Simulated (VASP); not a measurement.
# InPd: vacancies and antisites compared, part 2 of 7

Wanted: a map of the native defects of InPd, all in one supercell and at one level. The start is a computed cell from the Materials Project.

VASP 6.6.1, plane waves and PAW; the level of theory is named at each step.

So far. Step 2 (The host at zero pressure): The run ended after 3 ionic steps, 0.008 eV below its first step, once forces and stress met EDIFFG = -0.02.

**3. The perfect supercell**

Level of this step: PBEsol; plane waves and PAW (In, Pd) (VASP).

System of this step: InPd. The cell holds 54 atoms: 27 In and 27 Pd. Its edges and angles: a = 9.738 Å, b = 9.738 Å, c = 9.738 Å, α = 90.0°, β = 90.0°, γ = 90.0°. It derives from InPd.

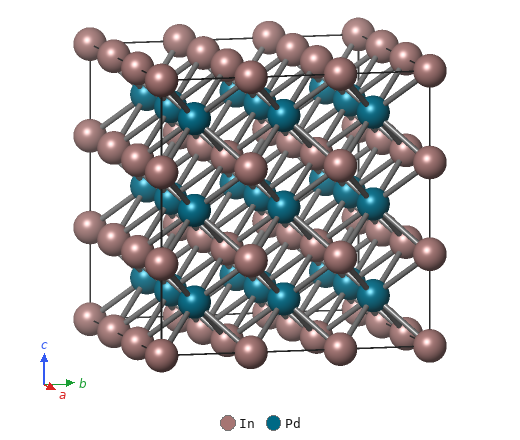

The cell of this step (indium brown, palladium blue). Some periodic images of atoms are drawn too.

The same cell, mesh and cutoff without the defect give the energy to subtract and, in a gapped host, the band edges to count from, so that most errors cancel.

INCAR

```
SYSTEM = InPd
PREC = Normal
ENCUT = 300
EDIFF = 1E-05
NELM = 120
ISMEAR = 1
SIGMA = 0.2
LREAL = Auto
ALGO = Fast
GGA = PS
NBANDS = 216
LASPH = .TRUE.
LORBIT = 11
LWAVE = .FALSE.
LCHARG = .FALSE.
KPAR = 4
NCORE = 2
```

POSCAR

```
InPd
1.0
    9.7380996528      0.0000000000      0.0000000000
    0.0000000000      9.7380996528      0.0000000000
    0.0000000000      0.0000000000      9.7380996528
In Pd
27 27
Direct
    0.0000000000      0.0000000000      0.0000000000
    0.0000000000      0.0000000000      0.3333333333
    0.0000000000      0.0000000000      0.6666666667
    0.0000000000      0.3333333333      0.0000000000
    0.0000000000      0.3333333333      0.3333333333
    0.0000000000      0.3333333333      0.6666666667
    0.0000000000      0.6666666667      0.0000000000
    0.0000000000      0.6666666667      0.3333333333
    0.0000000000      0.6666666667      0.6666666667
    0.3333333333      0.0000000000      0.0000000000
    0.3333333333      0.0000000000      0.3333333333
    0.3333333333      0.0000000000      0.6666666667
    0.3333333333      0.3333333333      0.0000000000
    0.3333333333      0.3333333333      0.3333333333
    0.3333333333      0.3333333333      0.6666666667
    0.3333333333      0.6666666667      0.0000000000
    0.3333333333      0.6666666667      0.3333333333
    0.3333333333      0.6666666667      0.6666666667
    0.6666666667      0.0000000000      0.0000000000
    0.6666666667      0.0000000000      0.3333333333
    0.6666666667      0.0000000000      0.6666666667
    0.6666666667      0.3333333333      0.0000000000
    0.6666666667      0.3333333333      0.3333333333
    0.6666666667      0.3333333333      0.6666666667
    0.6666666667      0.6666666667      0.0000000000
    0.6666666667      0.6666666667      0.3333333333
    0.6666666667      0.6666666667      0.6666666667
    0.1666666667      0.1666666667      0.1666666667
    0.1666666667      0.1666666667      0.5000000000
    0.1666666667      0.1666666667      0.8333333333
    0.1666666667      0.5000000000      0.1666666667
    0.1666666667      0.5000000000      0.5000000000
    0.1666666667      0.5000000000      0.8333333333
    0.1666666667      0.8333333333      0.1666666667
    0.1666666667      0.8333333333      0.5000000000
    0.1666666667      0.8333333333      0.8333333333
    0.5000000000      0.1666666667      0.1666666667
    0.5000000000      0.1666666667      0.5000000000
    0.5000000000      0.1666666667      0.8333333333
    0.5000000000      0.5000000000      0.1666666667
    0.5000000000      0.5000000000      0.5000000000
    0.5000000000      0.5000000000      0.8333333333
    0.5000000000      0.8333333333      0.1666666667
    0.5000000000      0.8333333333      0.5000000000
    0.5000000000      0.8333333333      0.8333333333
    0.8333333333      0.1666666667      0.1666666667
    0.8333333333      0.1666666667      0.5000000000
    0.8333333333      0.1666666667      0.8333333333
    0.8333333333      0.5000000000      0.1666666667
    0.8333333333      0.5000000000      0.5000000000
    0.8333333333      0.5000000000      0.8333333333
    0.8333333333      0.8333333333      0.1666666667
    0.8333333333      0.8333333333      0.5000000000
    0.8333333333      0.8333333333      0.8333333333
```

KPOINTS

```
Automatic mesh
0
Monkhorst-Pack
3 3 3
0 0 0
```

PAW data sets: In and Pd (PBE family, release 64).

Started as:

```console
mpirun -np 8 vasp_std
```

Log:

```text
[banner, memory and clock lines left out]
running    8 mpi-ranks, on    1 nodes
 distrk:  each k-point on    2 cores,    4 groups
 distr:  one band on    2 cores,    1 groups

 POSCAR found type information on POSCAR InPd
 POSCAR found :  2 types and      54 ions
 [... a notice as in an earlier step ...]

 LDA part: xc-table for (Slater+PW92), standard interpolation
 POSCAR, INCAR and KPOINTS ok, starting setup
 FFT: planning ... GRIDC
 FFT: planning ... GRID_SOFT
 FFT: planning ... GRID
 WAVECAR not read
 entering main loop
       N       E                     dE             d eps       ncg     rms          rms(c)
DAV:   1     0.142746685469E+04    0.14275E+04   -0.10950E+05  1728   0.924E+02
DAV:   2    -0.194818951214E+03   -0.16223E+04   -0.15352E+04  1904   0.232E+02
DAV:   3    -0.276579946396E+03   -0.81761E+02   -0.78911E+02  1944   0.485E+01
DAV:   4    -0.278710020990E+03   -0.21301E+01   -0.21036E+01  2008   0.772E+00
DAV:   5    -0.278776627367E+03   -0.66606E-01   -0.66529E-01  1976   0.126E+00    0.368E+01
RMM:   6    -0.273127423464E+03    0.56492E+01   -0.16958E+01  1730   0.914E+00    0.186E+01
RMM:   7    -0.271167831992E+03    0.19596E+01   -0.22521E+00  1752   0.272E+00    0.704E+00
RMM:   8    -0.270725132971E+03    0.44270E+00   -0.86508E-01  1811   0.172E+00    0.219E+00
RMM:   9    -0.270738597356E+03   -0.13464E-01   -0.13805E-01  1861   0.467E-01    0.232E+00
RMM:  10    -0.270729385556E+03    0.92118E-02   -0.27954E-02  1895   0.295E-01    0.409E+00
RMM:  11    -0.270733527550E+03   -0.41420E-02   -0.16559E-02  1931   0.157E-01    0.101E+00
RMM:  12    -0.270733378357E+03    0.14919E-03   -0.28662E-03  1925   0.928E-02    0.858E-01
RMM:  13    -0.270733288276E+03    0.90081E-04   -0.55741E-04  1961   0.375E-02    0.625E-01
RMM:  14    -0.270733250655E+03    0.37620E-04   -0.24320E-04  1878   0.357E-02    0.292E-01
RMM:  15    -0.270733237897E+03    0.12759E-04   -0.53844E-05  1471   0.134E-02    0.185E-01
RMM:  16    -0.270733245777E+03   -0.78800E-05   -0.30652E-05  1233   0.848E-03
   1 F= -.27073325E+03 E0= -.27075092E+03  d E =0.530215E-01
```

Run time: 79 s. Hardware: 8 MPI ranks of AMD EPYC 7R13 (Zen 3), shared host; peak memory 2.1 GiB.

From OUTCAR (step 3):

```text
  LATTYP: Found a simple cubic cell.
 ALAT       =     9.7380996528

The static configuration has the point symmetry O_h .

 Found      4 irreducible k-points:

   k-points           NKPTS =      4   k-points in BZ     NKDIM =      4   number of bands    NBANDS=    216

   dimension x,y,z NGX =    42 NGY =   42 NGZ =   42
   dimension x,y,z NGXF=    84 NGYF=   84 NGZF=   84

   ENCUT  =  300.0 eV  22.05 Ry    4.70 a.u.  13.75 13.75 13.75*2*pi/ulx,y,z

   NELECT =     351.0000    total number of electrons

 E-fermi :   8.8796

 k-point     1 :       0.0000    0.0000    0.0000
  band No.  band energies     occupation
    ...
    176       8.7115      1.99924
    177       8.7115      1.99924
    178       8.7115      1.99924
    179       8.7115      1.99924
    180       8.7115      1.99924
    181      10.8645     -0.00000
    182      10.8645     -0.00000
    183      10.8645     -0.00000
    184      10.8645     -0.00000
    185      10.8645     -0.00000
    ...

 k-point     2 :       0.3333    0.0000    0.0000
  band No.  band energies     occupation
    ...
    171       8.4054      2.00405
    172       8.7898      1.68132
    173       8.7898      1.68132
    174       8.7898      1.68132
    175       8.7898      1.68132
    176       9.1168     -0.07044
    177       9.1168     -0.07044
    178       9.1168     -0.07044
    179       9.1168     -0.07044
    180       9.5516     -0.00002
    ...

  Total        0.8755069      0.8755069      0.8755069     -0.0000000     -0.0000000      0.0000000
  in kB        1.5189642      1.5189642      1.5189642     -0.0000000     -0.0000000      0.0000000
  external PRESSURE =       1.5189642 kB  Pullay stress =       0.0000000 kB

  energy-cutoff  :      300.00
  volume of cell :      923.47
      direct lattice vectors                 reciprocal lattice vectors
     9.738099653  0.000000000  0.000000000     0.102689440  0.000000000  0.000000000
     0.000000000  9.738099653  0.000000000     0.000000000  0.102689440  0.000000000
     0.000000000  0.000000000  9.738099653     0.000000000  0.000000000  0.102689440

 POSITION                                       TOTAL-FORCE (eV/Angst)
 -----------------------------------------------------------------------------------
      0.00000      0.00000      0.00000         0.000000     -0.000000      0.000000
      0.00000      0.00000      3.24603         0.000000     -0.000000     -0.000000
      0.00000      0.00000      6.49207         0.000000     -0.000000      0.000000
      0.00000      3.24603      0.00000         0.000000     -0.000000     -0.000000
      0.00000      3.24603      3.24603         0.000000     -0.000000     -0.000000
      0.00000      3.24603      6.49207         0.000000     -0.000000     -0.000000
      0.00000      6.49207      0.00000         0.000000      0.000000     -0.000000
      0.00000      6.49207      3.24603         0.000000     -0.000000      0.000000
      0.00000      6.49207      6.49207         0.000000      0.000000     -0.000000
      3.24603      0.00000      0.00000         0.000000      0.000000     -0.000000
      3.24603      0.00000      3.24603         0.000000     -0.000000      0.000000
      3.24603      0.00000      6.49207         0.000000     -0.000000     -0.000000
      3.24603      3.24603      0.00000         0.000000     -0.000000     -0.000000
      3.24603      3.24603      3.24603         0.000000     -0.000000      0.000000
      3.24603      3.24603      6.49207         0.000000     -0.000000     -0.000000
      3.24603      6.49207      0.00000         0.000000     -0.000000      0.000000
      3.24603      6.49207      3.24603         0.000000     -0.000000     -0.000000
      3.24603      6.49207      6.49207         0.000000     -0.000000      0.000000
      6.49207      0.00000      0.00000         0.000000     -0.000000      0.000000
      6.49207      0.00000      3.24603        -0.000000     -0.000000     -0.000000
      6.49207      0.00000      6.49207        -0.000000     -0.000000      0.000000
      6.49207      3.24603      0.00000        -0.000000     -0.000000     -0.000000
      6.49207      3.24603      3.24603         0.000000     -0.000000     -0.000000
      6.49207      3.24603      6.49207         0.000000     -0.000000     -0.000000
      6.49207      6.49207      0.00000        -0.000000     -0.000000     -0.000000
      6.49207      6.49207      3.24603         0.000000     -0.000000      0.000000
      6.49207      6.49207      6.49207         0.000000     -0.000000     -0.000000
      1.62302      1.62302      1.62302         0.000000      0.000000     -0.000000
      1.62302      1.62302      4.86905         0.000000      0.000000     -0.000000
      1.62302      1.62302      8.11508         0.000000      0.000000      0.000000
      1.62302      4.86905      1.62302        -0.000000     -0.000000      0.000000
      1.62302      4.86905      4.86905         0.000000      0.000000      0.000000
      1.62302      4.86905      8.11508         0.000000     -0.000000     -0.000000
      1.62302      8.11508      1.62302        -0.000000      0.000000      0.000000
      1.62302      8.11508      4.86905         0.000000     -0.000000     -0.000000
      1.62302      8.11508      8.11508        -0.000000     -0.000000      0.000000
      4.86905      1.62302      1.62302         0.000000      0.000000     -0.000000
      4.86905      1.62302      4.86905         0.000000      0.000000     -0.000000
[...]
-----------------------------------------------------------------------------------
    total drift:                                0.000000      0.000000     -0.000000

  FREE ENERGIE OF THE ION-ELECTRON SYSTEM (eV)
  ---------------------------------------------------
  free  energy   TOTEN  =      -270.7332457766 eV

  energy  without entropy=     -270.7862672848  energy(sigma->0) =     -270.75091961

 total charge
# of ion       s       p       d       tot
------------------------------------------
    1        1.169   1.506   0.266   2.941
    2        1.169   1.506   0.266   2.941
    3        1.169   1.506   0.266   2.941
    4        1.169   1.506   0.266   2.941
    5        1.169   1.506   0.266   2.941
    6        1.169   1.506   0.266   2.941
    7        1.169   1.506   0.266   2.941
    8        1.169   1.506   0.266   2.941
    9        1.169   1.506   0.266   2.941
   10        1.169   1.506   0.266   2.941
   11        1.169   1.506   0.266   2.941
   12        1.169   1.506   0.266   2.941
   13        1.169   1.506   0.266   2.941
   14        1.169   1.506   0.266   2.941
   15        1.169   1.506   0.266   2.941
   16        1.169   1.506   0.266   2.941
   17        1.169   1.506   0.266   2.941
   18        1.169   1.506   0.266   2.941
   19        1.169   1.506   0.266   2.941
   20        1.169   1.506   0.266   2.941
   21        1.169   1.506   0.266   2.941
   22        1.169   1.506   0.266   2.941
   23        1.169   1.506   0.266   2.941
   24        1.169   1.506   0.266   2.941
   25        1.169   1.506   0.266   2.941
   26        1.169   1.506   0.266   2.941
   27        1.169   1.506   0.266   2.941
   28        0.429   0.430   8.640   9.498
   29        0.429   0.430   8.640   9.498
   30        0.429   0.430   8.640   9.498
   31        0.429   0.430   8.640   9.498
   32        0.429   0.430   8.640   9.498
   33        0.429   0.430   8.640   9.498
   34        0.429   0.430   8.640   9.498
   35        0.429   0.430   8.640   9.498
   36        0.429   0.430   8.640   9.498
   37        0.429   0.430   8.640   9.498
[...]
--------------------------------------------------
tot         43.136  52.276 240.458 335.870

[... 1 part as in an earlier step ...]

[... 5 further parts left out ...]
```

The k-mesh is coarse for a metal.

Numbers from this step:

```
electronic steps        : 16
electrons               : 351
free energy (TOTEN)     : -270.7332 eV
energy at zero smearing : -270.7509 eV
Fermi energy            : 8.880 eV
```

The host is treated as a metal, as its relaxation found a gap under 0.3 eV or none, and only the neutral defect is run.

(Continued in part 3 of 7.)

[Lines on the potential files, build, host, timing and source positions are cut from VASP's logs without a mark.]

[Logs are printed without paths, hosts, clocks, repeated set-up lines and the standing remarks that a program may print on its own settings, such as how far it seeks lower states.]

[Hosts, paths, dates, database ids (printed as entryN), source tags and the programs' standing remarks are cut or masked in the printed files.]

[Runs that stopped without an error message from VASP are left out.]

[In band tables of VASP the shares of atoms and orbitals are scaled to a sum of 1 inside the atoms' spheres.]
